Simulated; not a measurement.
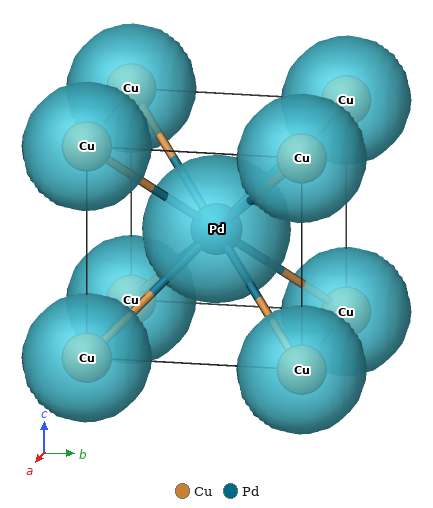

*CuPd. Isosurface of the valence pseudo-density at 0.6 e/Å³ (cyan), seen slightly off an axis. Sticks mark near contacts.*

Space group Pm-3m; computed pressure about −17 GPa in this cell; computed without spin polarisation.

The calculation used DFT LDA, scalar-relativistic, plane waves, PAW.

In a PAW calculation such maps are meaningful between the atoms, not at the nuclei.

**Which contacts does the surface bridge?**

At this value the density breaks into separate islands; it holds about 85 % of the electrons treated as valence (semicore included). It bridges none of the near contacts. It is pinched off along the shortest Cu–Pd (2.63 Å) contacts. On the grid the lowest density along these lines, outside the cores, is 0.28 e/Å³ (Cu–Pd, 2.63 Å).

**Metal or insulator at this level of theory?**

It is gapless in this calculation (a metal or semimetal).

The LDA single point behind this (2 atoms in its input) took 3.9 s of wall time on one thread of Intel Xeon 6975P-C (Granite Rapids), with a peak memory of 0.44 GiB. The host was shared with other jobs. The program was a development build.
